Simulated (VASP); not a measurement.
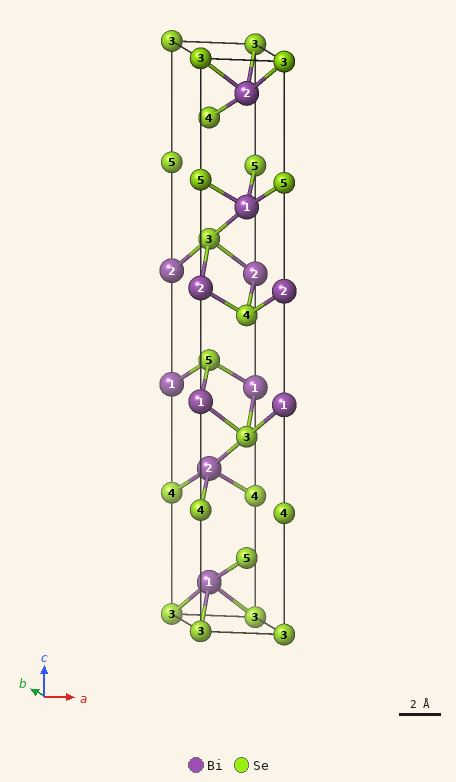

Figure 1. The input geometry (ball-and-stick view of the cell 3 times as large as that of the calculation, set on its symmetry axes, seen slightly off an axis; atoms are numbered from 1 in the order of the input). An atom can appear more than once, as a periodic image.

## Bi2Se3: geometry relaxation (part 1 of 2)

Bi2Se3 (R-3m, 5 atoms in the cell), computed with Kohn-Sham DFT of a periodic cell, PBEsol, VASP PAW PBE potentials, recommended, no spin polarisation (VASP 6.6.1).

The structure derives from an entry of the Crystallography Open Database.

## OSZICAR
```
N       E                     dE             d eps       ncg     rms          rms(c)
DAV:   1     0.496502733852E+03    0.49650E+03   -0.25062E+04 10360   0.197E+03
DAV:   2     0.418254047652E+02   -0.45468E+03   -0.44392E+03 10668   0.474E+02
DAV:   3    -0.194811727406E+02   -0.61307E+02   -0.58200E+02 13560   0.173E+02
DAV:   4    -0.226378153737E+02   -0.31566E+01   -0.31103E+01 11876   0.373E+01
DAV:   5    -0.227828752312E+02   -0.14506E+00   -0.14460E+00 14896   0.821E+00    0.504E+00
DAV:   6    -0.220494381295E+02    0.73344E+00   -0.18613E+00 12288   0.822E+00    0.322E+00
DAV:   7    -0.220467871871E+02    0.26509E-02   -0.38511E-01 11996   0.286E+00    0.156E+00
DAV:   8    -0.220494234448E+02   -0.26363E-02   -0.59634E-02 14172   0.135E+00    0.497E-01
DAV:   9    -0.220479568977E+02    0.14665E-02   -0.93996E-03 13224   0.585E-01    0.134E-01
DAV:  10    -0.220480406646E+02   -0.83767E-04   -0.21677E-03 11596   0.247E-01    0.511E-02
DAV:  11    -0.220480877941E+02   -0.47129E-04   -0.41947E-04 13912   0.105E-01    0.338E-02
DAV:  12    -0.220480939073E+02   -0.61132E-05   -0.75406E-05 13168   0.554E-02    0.164E-02
DAV:  13    -0.220480925893E+02    0.13181E-05   -0.23548E-05 13156   0.397E-02    0.411E-03
DAV:  14    -0.220480924728E+02    0.11641E-06   -0.18854E-06  9568   0.913E-03
   1 F= -.22048092E+02 E0= -.22048092E+02  d E =-.220481E+02
       N       E                     dE             d eps       ncg     rms          rms(c)
DAV:   1    -0.220655418156E+02   -0.17449E-01   -0.13505E+00 15792   0.914E+00    0.671E-01
DAV:   2    -0.220535487195E+02    0.11993E-01   -0.36146E-02 12976   0.209E+00    0.280E-01
DAV:   3    -0.220509746141E+02    0.25741E-02   -0.13463E-02 13832   0.127E+00    0.587E-02
DAV:   4    -0.220510209790E+02   -0.46365E-04   -0.50625E-04 11908   0.169E-01    0.370E-02
DAV:   5    -0.220510412683E+02   -0.20289E-04   -0.73023E-05 12428   0.549E-02    0.109E-02
DAV:   6    -0.220510432163E+02   -0.19480E-05   -0.13035E-05 14124   0.343E-02    0.537E-03
DAV:   7    -0.220510433794E+02   -0.16308E-06   -0.15794E-06  7664   0.977E-03
   2 F= -.22051043E+02 E0= -.22051043E+02  d E =-.295091E-02
       N       E                     dE             d eps       ncg     rms          rms(c)
DAV:   1    -0.220554626366E+02   -0.44194E-02   -0.38306E-01 15792   0.491E+00    0.356E-01
DAV:   2    -0.220520871513E+02    0.33755E-02   -0.10142E-02 12940   0.111E+00    0.149E-01
DAV:   3    -0.220513607109E+02    0.72644E-03   -0.38175E-03 13868   0.678E-01    0.311E-02
DAV:   4    -0.220513751163E+02   -0.14405E-04   -0.14316E-04 11820   0.905E-02    0.194E-02
DAV:   5    -0.220513827542E+02   -0.76379E-05   -0.20972E-05 12484   0.293E-02    0.568E-03
DAV:   6    -0.220513835999E+02   -0.84577E-06   -0.28635E-06  7908   0.181E-02
   3 F= -.22051384E+02 E0= -.22051383E+02  d E =-.329113E-02
       N       E                     dE             d eps       ncg     rms          rms(c)
DAV:   1    -0.220555469604E+02   -0.41642E-02   -0.40027E-01 15896   0.523E+00    0.370E-01
DAV:   2    -0.220522648014E+02    0.32822E-02   -0.11952E-02 13088   0.119E+00    0.154E-01
DAV:   3    -0.220515186335E+02    0.74617E-03   -0.35725E-03 13472   0.671E-01    0.259E-02
DAV:   4    -0.220515268379E+02   -0.82044E-05   -0.15190E-04 12428   0.883E-02    0.150E-02
DAV:   5    -0.220515248527E+02    0.19853E-05   -0.15669E-05 13188   0.332E-02    0.801E-03
DAV:   6    -0.220515235100E+02    0.13427E-05   -0.18831E-06  7128   0.114E-02    0.214E-03
DAV:   7    -0.220515232272E+02    0.28282E-06   -0.98907E-07  6260   0.788E-03
   4 F= -.22051523E+02 E0= -.22051522E+02  d E =-.139627E-03
       N       E                     dE             d eps       ncg     rms          rms(c)
DAV:   1    -0.220524209154E+02   -0.89741E-03   -0.71041E-02 15892   0.217E+00    0.157E-01
DAV:   2    -0.220518235097E+02    0.59741E-03   -0.21554E-03 13048   0.499E-01    0.655E-02
DAV:   3    -0.220516921355E+02    0.13137E-03   -0.64002E-04 13560   0.285E-01    0.112E-02
DAV:   4    -0.220516960838E+02   -0.39483E-05   -0.26484E-05 12284   0.370E-02    0.638E-03
DAV:   5    -0.220516976614E+02   -0.15775E-05   -0.26453E-06  7844   0.149E-02    0.336E-03
DAV:   6    -0.220516984866E+02   -0.82529E-06   -0.69880E-07  5872   0.709E-03
   5 F= -.22051698E+02 E0= -.22051698E+02  d E =-.314887E-03
```

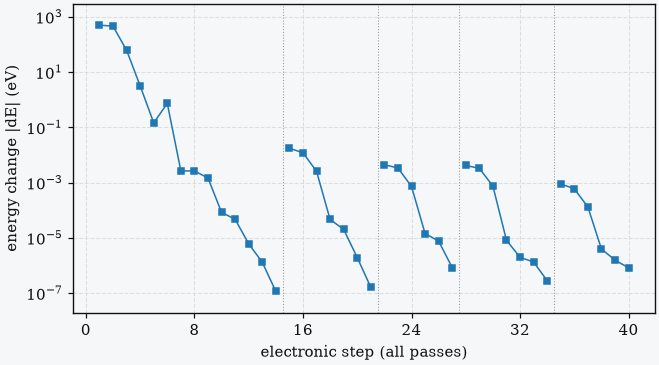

Figure 2. Convergence of the self-consistent field: energy change |dE| against the electronic step. Each stretch between dotted lines is the SCF of one geometry step of a relaxation. The 5 ionic steps take 6 to 14 electronic steps each. The density is held fixed in the first few steps, and dE rises again when its update begins.

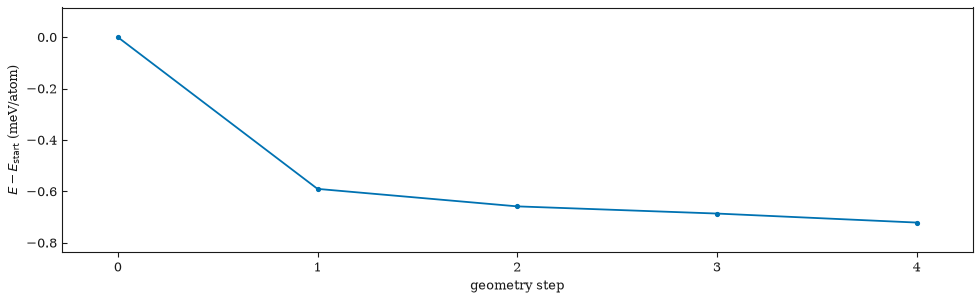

Figure 3. Progress of the relaxation, step by step (steps are counted from 0). The largest moves relative to the cell, 0.015 Å, are those of Bi1 and Bi2. Largest moves by element: Bi 0.015 Å, Se 0.007 Å. The volume changes by −0.7 %, with a = b 4.143 → 4.131 Å (−0.3 %), c 28.636 → 28.583 Å (−0.2 %). Among the contacts that change: Bi1–Se3 3.075 → 3.058 Å, Bi1–Se5 2.851 → 2.856 Å. The space group stays R-3m (No. 166). After 4 geometry steps the energy has fallen by 0.7 meV per atom. The largest force component goes from 0.16 to 0.0037 eV/Å. (Atoms are counted from 1 in the order of the input.)

## Parts of OUTCAR
```
EDIFF = 1E-6
   EDIFFG = -0.01
   ENCUT = 600
   GGA = PS
   IBRION = 2
   ISIF = 3
   ISMEAR = 0
   LASPH = T
   LREAL = F
   NELM = 80
   NSW = 90
   PREC = Accurate

 ion  position               nearest neighbor table
   1  0.401  0.401  0.401-   5 2.85   5 2.85   5 2.85   3 3.07   3 3.07   3 3.07
   2  0.599  0.599  0.599-   4 2.85   4 2.85   4 2.85   3 3.07   3 3.07   3 3.07
   3  0.000  0.000  0.000-   2 3.07   2 3.07   1 3.07   1 3.07   2 3.07   1 3.07
   4  0.212  0.212  0.212-   2 2.85   2 2.85   2 2.85
   5  0.788  0.788  0.788-   1 2.85   1 2.85   1 2.85

  LATTYP: Found a trigonal (rhomboedric) cell.
 ALAT       =     9.8404710987
 COS(alpha) =     0.9113725833

  Lattice vectors:

 A1 = (   2.0715000000,   1.1959810826,   9.5453333333)
 A2 = (  -2.0715000000,   1.1959810826,   9.5453333333)
 A3 = (   0.0000000000,  -2.3919621653,   9.5453333333)

Analysis of symmetry for initial positions (statically):
=====================================================================
 Subroutine PRICEL returns:
 Original cell was already a primitive cell.

 Routine SETGRP: Setting up the symmetry group for a
 trigonal (rhombohedral) supercell.

 Subroutine GETGRP returns: Found 12 space group operations
 (whereof 12 operations were pure point group operations)
 out of a pool of 12 trial point group operations.

The static configuration has the point symmetry D_3d.

Analysis of symmetry for dynamics (positions and initial velocities):
=====================================================================
 Subroutine PRICEL returns:
 Original cell was already a primitive cell.

 Routine SETGRP: Setting up the symmetry group for a
 trigonal (rhombohedral) supercell.

 Subroutine GETGRP returns: Found 12 space group operations
 (whereof 12 operations were pure point group operations)
 out of a pool of 12 trial point group operations.

The dynamic configuration has the point symmetry D_3d.

 Subroutine INISYM returns: Found 12 space group operations
 (whereof 12 operations are pure point group operations),
 and found     1 'primitive' translations

----------------------------------------------------------------------------------------

                                     Primitive cell

  volume of cell :     141.8899

  direct lattice vectors                    reciprocal lattice vectors
     2.071500000  1.195981083  9.545333333     0.241370987  0.139355604  0.034921078
    -2.071500000  1.195981083  9.545333333    -0.241370987  0.139355604  0.034921078
     0.000000000 -2.391962165  9.545333333     0.000000000 -0.278711209  0.034921078

  length of vectors
     9.840471099  9.840471099  9.840471099     0.280890405  0.280890405  0.280890405

  position of ions in fractional coordinates (direct lattice)
     0.400800000  0.400800000  0.400800000
     0.599200000  0.599200000  0.599200000
     0.000000000  0.000000000  0.000000000
     0.211700000  0.211700000  0.211700000
     0.788300000  0.788300000  0.788300000

  ion indices of the primitive-cell ions
   primitive index   ion index
                 1           1
                 2           2
                 3           3
                 4           4
                 5           5

----------------------------------------------------------------------------------------

 KPOINTS: k-points

Automatic generation of k-mesh.
 Grid dimensions read from file:
 generate k-points for:    9    9    8

 Generating k-lattice:

  Cartesian coordinates                     Fractional coordinates (reciprocal lattice)
     0.026818999  0.015483956  0.003880120     0.111111111  0.000000000  0.000000000
    -0.026818999  0.015483956  0.003880120     0.000000000  0.111111111  0.000000000
     0.000000000 -0.034838901  0.004365135     0.000000000  0.000000000  0.125000000

  Length of vectors
     0.031210045  0.031210045  0.035111301

  Shift w.r.t. Gamma in fractional coordinates (k-lattice)
     0.000000000  0.000000000  0.000000000

 -----------------------------------------------------------------------------
|                                                                             |
|           W    W    AA    RRRRR   N    N  II  N    N   GGGG   !!!           |
|           W    W   A  A   R    R  NN   N  II  NN   N  G    G  !!!           |
|           W    W  A    A  R    R  N N  N  II  N N  N  G       !!!           |
|           W WW W  AAAAAA  RRRRR   N  N N  II  N  N N  G  GGG   !            |
|           WW  WW  A    A  R   R   N   NN  II  N   NN  G    G                |
|           W    W  A    A  R    R  N    N  II  N    N   GGGG   !!!           |
|                                                                             |
|     Your reciprocal lattice and k-lattice belong to different lattice       |
|     classes:                                                                |
|                                                                             |
|        The reciprocal lattice is rhombohedral (trigonal),                   |
|        whereas your k-lattice is base-centered monoclinic.                  |
|                                                                             |
|     Results are often still useful ...                                      |
|                                                                             |
 -----------------------------------------------------------------------------

 WARNING: IBZKPT: internal override: KBLOWUP is changed to .FALSE.
      ... skipping the blow-up phase ...

 Subroutine IBZKPT returns following result:
 ===========================================

 Found    185 irreducible k-points:

 Following reciprocal coordinates:
            Coordinates               Weight
  0.000000  0.000000  0.000000      1.000000
  0.111111  0.000000 -0.000000      4.000000
  0.222222  0.000000 -0.000000      4.000000
  0.333333  0.000000 -0.000000      4.000000
  0.444444  0.000000 -0.000000      4.000000
  0.111111  0.111111 -0.000000      2.000000
  0.222222  0.111111 -0.000000      4.000000
  0.333333  0.111111 -0.000000      4.000000
  0.444444  0.111111 -0.000000      4.000000
 -0.444444  0.111111  0.000000      4.000000
 -0.333333  0.111111  0.000000      4.000000
 -0.222222  0.111111  0.000000      4.000000
 -0.111111  0.111111  0.000000      2.000000
  0.222222  0.222222 -0.000000      2.000000
  0.333333  0.222222 -0.000000      4.000000
  0.444444  0.222222 -0.000000      4.000000
 -0.444444  0.222222  0.000000      4.000000
 -0.333333  0.222222  0.000000      4.000000
 -0.222222  0.222222  0.000000      2.000000
  0.333333  0.333333 -0.000000      2.000000
  0.444444  0.333333  0.000000      4.000000
 -0.444444  0.333333  0.000000      4.000000
 -0.333333  0.333333  0.000000      2.000000
  0.444444  0.444444 -0.000000      2.000000
 [... further k-points ...]
   k-points           NKPTS =    185   k-points in BZ     NKDIM =    185   number of bands    NBANDS=     28
   number of dos      NEDOS =    301   number of ions     NIONS =      5
   total plane-waves  NPLWV = 512000
   dimension x,y,z NGX =    80 NGY =   80 NGZ =   80
   dimension x,y,z NGXF=   160 NGYF=  160 NGZF=  160
   ions per type =               2   3
   NGX,Y,Z   is equivalent  to a cutoff of  13.52, 13.52, 13.52 a.u.
   NGXF,Y,Z  is equivalent  to a cutoff of  27.03, 27.03, 27.03 a.u.
 SYSTEM =  unknown system
   PREC   = accura    normal or accurate (medium, high low for compatibility)
   ISTART =      0    job   : 0-new  1-cont  2-samecut
   ICHARG =      2    charge: 1-file 2-atom 10-const
   ISPIN  =      1    spin polarized calculation?
   LNONCOLLINEAR =      F non collinear calculations
   LSORBIT =      F    spin-orbit coupling
   LASPH  =      T    aspherical Exc in radial PAW
   ENCUT  =  600.0 eV  44.10 Ry    6.64 a.u.  19.65 19.65 19.65*2*pi/ulx,y,z
   NELM   =     80;   NELMIN=  2; NELMDL= -5     # of ELM steps
   EDIFF  = 0.1E-05   stopping-criterion for ELM
   LREAL  =      F    real-space projection
   EDIFFG = -.1E-01   stopping-criterion for IOM
   NSW    =     90    number of steps for IOM
   IBRION =      2    ionic relax: 0-MD 1-quasi-New 2-CG
   NFREE  =      1    steps in history (QN), initial steepest desc. (CG)
   ISIF   =      3    stress and relaxation
   ISYM   =      2    0-nonsym 1-usesym 2-fastsym
   POTIM  = 0.5000    time-step for ionic-motion
   TEBEG  =    0.0;   TEEND  =   0.0 temperature during run
   PSTRESS=    0.0 pullay stress
   NELECT =      48.0000    total number of electrons
   NUPDOWN=      -1.0000    fix difference up-down
   EMIN   =  10.00;   EMAX   =-10.00  energy-range for DOS
   EFERMI =   0.00;   METHOD = LEGACY
   ISMEAR =     0;   SIGMA  =   0.03  broadening in eV -4-tet -1-fermi 0-gaus
   EFERMI_NEDOS =   21; number of points for ismear=-14 and -15
   IALGO  =     38    algorithm
   IMIX   =      4    mixing-type and parameters
     AMIX     =   0.40;   BMIX     =  1.00
     AMIX_MAG =   1.60;   BMIX_MAG =  1.00
  volume/ion in A,a.u.               =      28.38       191.50
  Fermi-wavevector in a.u.,A,eV,Ry     =   1.140700  2.155610 17.703848  1.301196
  Thomas-Fermi vector in A             =   2.277401
   LORBIT       =      0    0 simple, 1 ext, 2 COOP (PROOUT), +10 PAW based schemes
   GGA     = PS    functional components
   LHFCALC =     F    Hartree Fock is set to
   AEXX    =    0.0000 exact exchange contribution
   IVDW    =     0    specifies the selected vdW correction
   LEPSILON=     F    determine dielectric tensor
   LRPA    =     F    only Hartree local field effects (RPA)
 conjugate gradient relaxation of ions
 non-spin polarized calculation
 Gauss-broadening in eV      SIGMA  =   0.03
  energy-cutoff  :      600.00
  volume of cell :      141.89
 maximum number of plane-waves:      4757
   NGX = 39   NGY = 39   NGZ = 39

--------------------------------------- Ionic step        1  -------------------------------------------

 number of electron      47.9999997 magnetization

 Free energy of the ion-electron system (eV)
  ---------------------------------------------------
  ext. energy  EPLUGINS =         0.00000000
  ---------------------------------------------------
  free energy    TOTEN  =       -22.04809247 eV

  energy without entropy =      -22.04809208  energy(sigma->0) =      -22.04809228

------------------------ aborting loop because EDIFF is reached ----------------------------------------

  FORCE on cell =-STRESS in cart. coord.  units (eV):
  Direction    XX          YY          ZZ          XY          YZ          ZX
  --------------------------------------------------------------------------------------
  -------------------------------------------------------------------------------------
  Total       -0.2291442     -0.2291442     -0.1771360      0.0000000      0.0000000      0.0000000
  in kB       -2.5874255     -2.5874255     -2.0001652      0.0000000      0.0000000      0.0000000
  external PRESSURE =      -2.3916721 kB  Pullay stress =       0.0000000 kB

 VOLUME and BASIS-vectors are now :
 -----------------------------------------------------------------------------
  energy-cutoff  :      600.00
  volume of cell :      141.89
      direct lattice vectors                 reciprocal lattice vectors
     2.071500000  1.195981083  9.545333333     0.241370987  0.139355604  0.034921078
    -2.071500000  1.195981083  9.545333333    -0.241370987  0.139355604  0.034921078
     0.000000000 -2.391962165  9.545333333     0.000000000 -0.278711209  0.034921078

 POSITION                                       TOTAL-FORCE (eV/Angst)
 -----------------------------------------------------------------------------------
      0.00000     -0.00000     11.47731         0.000000      0.000000     -0.164664
      0.00000     -0.00000     17.15869         0.000000     -0.000000      0.164664
      0.00000      0.00000      0.00000         0.000000      0.000000     -0.000000
      0.00000     -0.00000      6.06224         0.000000      0.000000     -0.071953
      0.00000     -0.00000     22.57376         0.000000     -0.000000      0.071953
 -----------------------------------------------------------------------------------
    total drift:                                0.000000      0.000000     -0.000000

  FREE ENERGIE OF THE ION-ELECTRON SYSTEM (eV)
  ---------------------------------------------------
  free  energy   TOTEN  =       -22.0480924728 eV

  energy  without entropy=      -22.0480920789  energy(sigma->0) =      -22.04809228

--------------------------------------- Ionic step        2  -------------------------------------------
```
